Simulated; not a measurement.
Ba$_{2}$N: band-structure calculation

Ba$_{2}$N (3 atoms in the cell), computed with DFT r2SCAN, scalar-relativistic, plane waves, PAW, no spin polarisation.

The structure derives from an entry of the Crystallography Open Database.

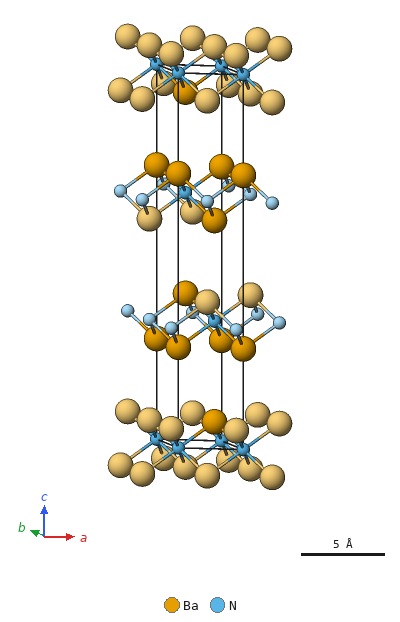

**Figure 1.** The input geometry (ball-and-stick view of the cell 3 times as large as that of the calculation, set on its symmetry axes, seen slightly off an axis; neighbours outside the cell are drawn fainter).

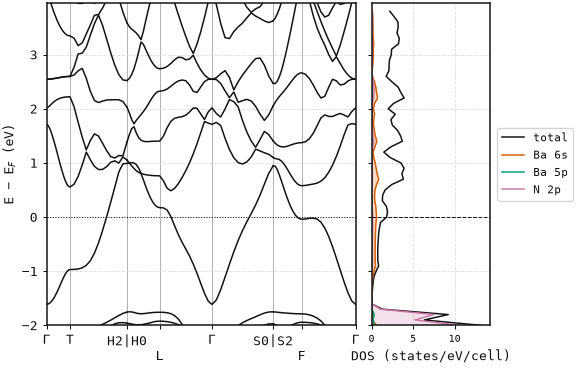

**Figure 2.** Band structure along Γ–T–H2|H0–L–Γ–S0|S2–F–Γ and density of states (projected on Löwdin-orthogonalised atomic shells), with energies from the Fermi level. Bands cross the Fermi level: a metal at this level of theory.

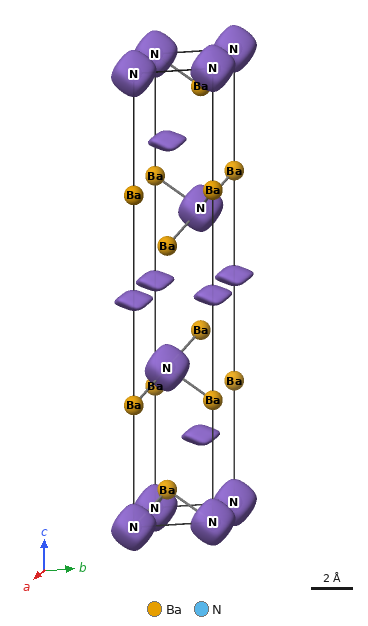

**Figure 3.** Isosurface of the ELF at 0.65 (purple), seen slightly off an axis. Core shells and regions of very low density are left out. Sticks mark near contacts. The outline is the cell set on symmetry axes. Along the contacts the grid gives the following. Ba–N (2.75 Å): the ELF is about 0.15 at the midpoint (no shared pair; the contact is polar). Core electrons are frozen (PAW), so the fields are smoothed inside the atomic spheres.

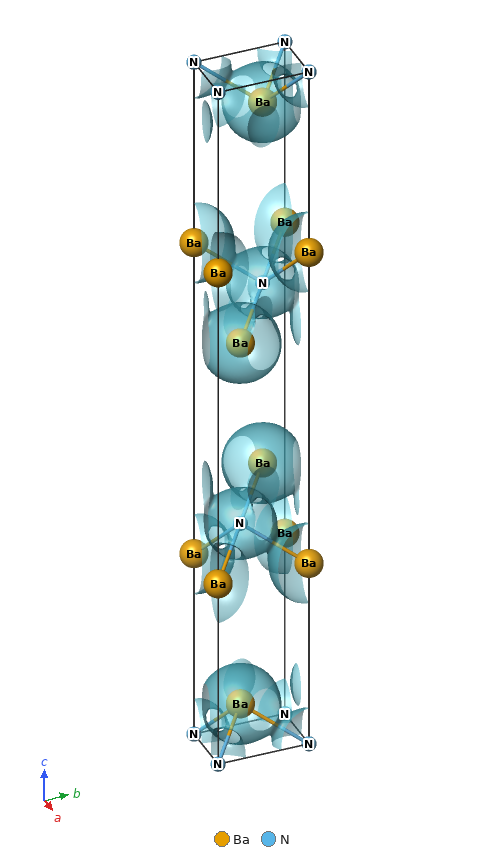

**Figure 4.** Isosurface of the valence pseudo-density at 0.2 e/Å³ (cyan), seen slightly off an axis. Sticks mark near contacts. The outline is the cell set on symmetry axes. At this value the density is joined into sheets; it holds about 80 % of the electrons treated as valence (semicore included). On the grid the lowest density along these lines, outside the cores, is 0.24 e/Å³ (Ba–N, 2.75 Å).

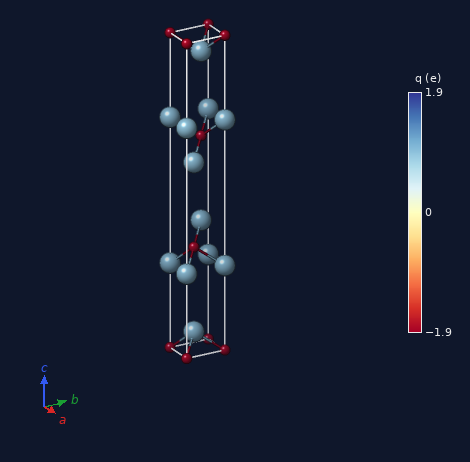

**Figure 5.** Bader charges, as the colour of each atom (ball-and-stick view of the cell 3 times as large as that of the calculation, set on its symmetry axes, seen slightly off an axis). By element: Ba +0.91 and N −1.83 e.

The input that produced these results follows, with the program's output.

## Input
```yaml
crystal:
  lattice:
    - [2.0059920274, 1.158160037, 7.6548330017]
    - [-2.0059920274, 1.158160037, 7.6548330017]
    - [0.0, -2.316320074, 7.6548330017]
  atoms:
    - { symbol: Ba, position: [0.2685276096, 0.2685276096, 0.2685276096] }
    - { symbol: Ba, position: [0.7314723904, 0.7314723904, 0.7314723904] }
    - { symbol: "N", position: [0.0, 0.0, 0.0] }
basis:
  ecutwfc: 500
kpoints:
  mp_grid: { grid: [12, 12, 12] }
  band_path:
    path:
      - [[0.0, 0.0, 0.0], [0.5, 0.5, 0.5], [0.81807263, 0.18192737, 0.5]]
      - [[0.5, -0.18192737, 0.18192737], [0.5, 0.0, 0.0], [0.0, 0.0, 0.0], [0.34096368, -0.34096368, 0.0]]
      - [[0.65903632, 0.0, 0.34096368], [0.5, 0.0, 0.5], [0.0, 0.0, 0.0]]
    npoints: 14
hamiltonian:
  xc: r2scan
scf:
  occupations: { method: gaussian, width: 0.1 }
  n_extra_bands: 7
output:
  forces: true
  stress: true
  eigenvalues: true
  populations: true
  dos: { projected: true, de: 0.02, nscf_kmesh: { grid: [18, 18, 18] } }
  bader: true
  write_density: true
  write_potential: true
  elf: true
  volumetric_format: npy
```

Run as:
```bash
dft run input.yaml --threads 2 --pin off --max-ram 5120MiB --backend cpu --events-out ev --progress --plain --runs-dir out
```

## What the program printed
```
basis.fft_grid_basis auto: the FFT boxes are laid along the combinations [[1, -1, 0], [0, 1, 0], [0, -1, 1]] of the cell's own vectors, 4.012, 7.998 and 4.012 Å long. The dense box has 30×60×30 points. Along the cell's own vectors, as sized, it would have 60×60×60, 4.00 times as many. Of the 12 symmetry operations that the crystal satisfies within crystal.symmetry.tolerance (time reversal apart; of a slab, those that keep its plane) the dense box along the cell's own vectors carries 12, and the one as laid loses 8 of those. basis.fft_grid_basis: typed keeps the cell's own vectors: state it where this run's energies or levels are differenced outside the engine with another run's, or held beside a run that keeps those vectors. Those combinations have planes normal to reciprocal vector 3, as the cell's own vectors have. Each planar average written beside output.write_density, output.write_potential has a row for each plane of the box: 30. The volumetric files lie along those combinations, not along the cell's own vectors: a cube or XSF file states them, and fields.json those of NumPy files.
scf.n_extra_bands = 7 over 13 filled bands (N_el = 25.0): the run solves 20 bands
Engine: dft, x86_64-unknown-linux-gnu
Pseudopotentials: kind: paw
Pseudopotential: Ba, paw, valence charge 10, recommended cutoff 500 eV (meta_gga), Ba.paw
Pseudopotential: N, paw, valence charge 5, recommended cutoff 500 eV (meta_gga), N.paw
Functional definition: r2SCAN
  parameter k0 = 0.174
  parameter k1 = 0.065
  parameter a1 = 4.9479
  exchange = r2scan_x(k0 = k0, k1 = k1, a1 = a1)
  correlation = r2scan_c
Crystal: 3 atoms, lattice volume = 106.705 Å³
Basis set: ecut = 500 eV, 2739 PW (Γ), FFT grids on a1−a2, a2, −a2+a3, exchange–correlation on 120×240×120 points (64 copies of the dense FFT grid, shifted against one another)
Bands: 20, of which v1, the nominal top of the filled ones, is band 13 counted from 1 (12 counted from 0)
Symmetry: 12 space group operations
Space group: R-3m (ITA 166), of the structure as read, at distance tolerance 4.7e-5 Å
k-points: 189 of 1728
Non-local potential: Ba, projectors of the file, l = 0: 3, l = 1: 2, l = 2: 2, l = 3: 2
Non-local potential: N, projectors of the file, l = 0: 2, l = 1: 2, l = 2: 1
PAW form: soft (Blöchl's): semilocal exchange-correlation on the pseudo side does not see the compensation charge
PAW frozen core: Ba, regenerated for the run's functional (the file was generated under x = pbe(κ = 0.804, μ = 0.2195149727645171), c = pbe(β = 0.06672455060314922))
PAW frozen core: N, regenerated for the run's functional (the file was generated under x = pbe(κ = 0.804, μ = 0.2195149727645171), c = pbe(β = 0.06672455060314922))
PAW one-centre angular grid: Ba, 302 points (default); XC on 160 Gauss nodes
PAW one-centre angular grid: N, 302 points (default); XC on 160 Gauss nodes
Initial density: superposition of atomic densities (neutral atoms: chi_scale 0, normalization atom), corrected by the library's trained network
Initial wavefunctions: pseudopotential atomic-orbital guess
Functional: x = r2scan, c = r2scan; τ floored in thin density (d = 2e-4 eV/Å³)
SCF iter   1: F=—  HF=-12315.351923 eV  |F-HF|=—  |Δ(HF+E_count)|=         —  Δρ=5.05e-3  dr2=4.68e-2  dr2_τ=4.82e-2  ethr=1.77e-3  ⟨swp⟩=8.2  Hψ=24873  notcnv=0
preconditioner: auto → Kerker (q_TF=auto, 2.142 Å⁻¹)  [metal: Δε(μ)=0.006 eV  Ē_g=12.727 eV  σ=0.100 eV  W_gap=0.03  n_scr=22 (ndim 8)  ℏωp=16.5 eV  f_vac=0.000  D(μ)=2.24/eV (n_scr^D=16)]
SCF iter   2: F=—  HF=-12315.508116 eV  |F-HF|=—  |Δ(HF+E_count)|=   1.56e-1  Δρ=3.21e-3  dr2=2.24e-2  dr2_τ=5.37e-4  ethr=1.87e-4  ⟨swp⟩=2.0  Hψ=8296  notcnv=0  defer=399
SCF iter   3: F=—  HF=-12315.505529 eV  |F-HF|=—  |Δ(HF+E_count)|=   2.59e-3  Δρ=9.12e-4  dr2=5.67e-3  dr2_τ=6.13e-5  ethr=8.95e-5  ⟨swp⟩=3.0  Hψ=6522  notcnv=0  defer=399
SCF iter   4: F=—  HF=-12315.504911 eV  |F-HF|=—  |Δ(HF+E_count)|=   6.18e-4  Δρ=6.52e-4  dr2=1.77e-3  dr2_τ=3.61e-5  ethr=2.27e-5  ⟨swp⟩=1.6  Hψ=3503  notcnv=0  defer=399
SCF iter   5: F=—  HF=-12315.504774 eV  |F-HF|=—  |Δ(HF+E_count)|=   1.37e-4  Δρ=8.41e-4  dr2=1.40e-3  dr2_τ=1.15e-4  ethr=7.08e-6  ⟨swp⟩=2.7  Hψ=5201  notcnv=0  defer=399
SCF iter   6: F=—  HF=-12315.504550 eV  |F-HF|=—  |Δ(HF+E_count)|=   2.24e-4  Δρ=1.38e-4  dr2=2.48e-5  dr2_τ=2.05e-6  ethr=5.59e-6  ⟨swp⟩=2.0  Hψ=4035  notcnv=0  defer=399
SCF iter   7: F=—  HF=-12315.504556 eV  |F-HF|=—  |Δ(HF+E_count)|=   5.25e-6  Δρ=2.77e-5  dr2=1.55e-6  dr2_τ=4.75e-8  ethr=9.92e-8  ⟨swp⟩=2.5  Hψ=5544  notcnv=0  defer=399
SCF iter   8: F=-12315.504556 eV  HF=-12315.504556 eV  |F-HF|=3.89e-8  |Δ(HF+E_count)|=   4.62e-7  Δρ=6.87e-6  dr2=9.45e-8  dr2_τ=2.65e-9  ethr=4.00e-10  ⟨swp⟩=13.1  Hψ=32518  notcnv=0
SCF 1 converged in 8 iterations: F = -12315.504556 eV  dr2 = 9.45e-8
  greatest PAW one-centre occupation: 0.950 electrons in one spin orbital (limit 2), on the Ba atom at site 1 (counted from 0), in its partial waves of l = 0
NSCF: frozen V_eff on 101 k-points
NSCF: frozen V_eff on 580 k-points
SCF converged after 8 iterations
Free energy (F): -12315.504556 eV
Harris-Foulkes:  -12315.504556 eV  (|F-HF|=3.89e-8)
Internal energy: -12315.493085 eV  (E = F + TS)
E sigma→0 (E₀):  -12315.498821 eV
Entropy (-TS):   -0.011471 eV (-3.824 meV/atom)
Fermi energy:    7.836631 eV
--- Per-component energies (eV) ---
  E_band       = -129.085089
  E_kinetic    = 466.280095
  E_local      = -1281.597560  (includes V_loc(G=0)·N_el)
  E_nonlocal   = 157.239314
  E_hartree    = 489.326332
  E_xc         = -373.836440
  E_vxc        = -380.013771  (∫ρ·V_xc dr)
  E_paw        = -10631.394573  (= ΣΔE_a)
  E_vpaw       = -89.214216  (= ΣTr[D̂ρ^β])
  E_aug_tail   = 0.000015  (compensation charges beyond the density's cutoff)
  E_vtau       = 19.570555  (kinetic-family band-sum trace: ∫τ·v_τ [+ j·A + Jᵃ·Aᵃ] dr)
  E_ewald      = -1141.621534
  E_core_change = 0.111267  (= ΣΔE_core)
  E_smearing   = -0.011471  (= −TS)
  E_closure    = -0.000000  (closes the sum)
  Σ components = -12315.504556   (vs F -12315.504556, Δ=0.00e0)
--- Forces (eV/Å), atoms counted from 1 ---
  atom   1  Ba    -0.00000000     0.00000000     0.00157087
  atom   2  Ba     0.00000000    -0.00000000    -0.00157087
  atom   3  N     -0.00000000     0.00000000     0.00000000
  max |Σ_I F_I| component: 7.23e-20 eV/Å
--- Stress (GPa, compression-positive) ---
       -0.026816       0.000000       0.000000
        0.000000      -0.026816       0.000000
        0.000000       0.000000      -0.002467
  P = ⅓ Tr σ = -0.0187 GPa (-0.187 kbar)
--- Band table (eV; the first three rows and the last of 189) ---
  k-point 0: bands = ["-21.4849", "-21.3090", "-7.6553", "-5.8815", "-5.8815", "-5.8085", "-5.7714", "-5.7714", "-4.1864", "4.8521", "5.5678", "5.5678", "6.2238", "9.5497", "9.8545", "10.3821", "10.3821", "11.9996", "12.0520", "12.0520"]
  k-point 1: bands = ["-21.4742", "-21.3038", "-7.6452", "-5.9918", "-5.9112", "-5.8609", "-5.7875", "-5.7748", "-4.1413", "4.9660", "5.4344", "5.6020", "6.4892", "9.5341", "9.6697", "10.3105", "10.4878", "11.4321", "11.8930", "12.0213"]
  k-point 2: bands = ["-21.4446", "-21.2901", "-7.6304", "-6.2390", "-6.0340", "-5.9824", "-5.7929", "-5.7861", "-4.0719", "5.1721", "5.4186", "5.6875", "6.9143", "9.0630", "9.8661", "10.1327", "10.7732", "10.9090", "11.9347", "12.2709"]
  k-point 188: bands = ["-21.4818", "-21.3122", "-7.6171", "-5.8961", "-5.8788", "-5.8788", "-5.7743", "-5.7743", "-4.1402", "4.7610", "5.5719", "5.5719", "6.8690", "8.3916", "10.0586", "10.4344", "10.4344", "11.1827", "11.9959", "11.9959"]
--- Löwdin populations: 3 sites ---
  site symbol       q [e]
     0     Ba      8.5998
     1     Ba      8.5998
     2      N      6.7768
  spilling = 0.040946 (of n_electrons = 25.000000)
--- Bader charges: 3 sites ---
  site symbol  charge [e]  shift [e]
     0     Ba      0.9140     0.0000
     1     Ba      0.9139     0.0000
     2      N     -1.8279     0.0000
  estimated error of the sums over rays = 2.2e-4 e
```

## File bader_charges.tsv
```
# site	symbol	x_ang	y_ang	z_ang	partial_charge_e	electrons	volume_ang3	relative_density_drop	shared_charge_e	partial_wave_shift_e
# quadrature_error_electrons = 2.2e-4
0	Ba	0.0000	0.0000	6.1666	0.91397	55.08603	43.22	-	0.91397	0.00000
1	Ba	0.0000	0.0000	16.7979	0.91395	55.08605	43.22	-	0.91395	0.00000
2	N	0.0000	0.0000	0.0000	-1.82791	8.82791	20.27	-	-1.82791	0.00000
```

## File populations.tsv
```
# site	symbol	l	j	q
# orbitals = lowdin
# n_electrons = 25.000000
# spilling = 0.040946
0	Ba	0_5S	-	1.953395
0	Ba	0_6S	-	0.693661
0	Ba	1_5P	-	5.952700
1	Ba	0_5S	-	1.953395
1	Ba	0_6S	-	0.693661
1	Ba	1_5P	-	5.952700
2	N	0_2S	-	1.869896
2	N	1_2P	-	4.906943
```

## Results in brief

| quantity | value |
| --- | --- |
| outcome | converged |
| space group (tolerance 0.01 Å) | R-3m (166) |
| electrons treated | 25 |
| free energy | −12315.5046 eV |
| Fermi energy | 7.837 eV |
| gap on the k-point mesh | none (metallic) |
| pressure | −0.02 GPa |
| largest force (length of the vector) | 0.002 eV/Å |
| hardware | 2 threads of an x86-64 CPU, shared host |
| wall time | 44 s (CPU time 86 s) |
| peak memory | 1.3 GiB |

## Notes

The cell holds an odd number of electrons but the run has no spin polarisation, so it comes out as a metal.
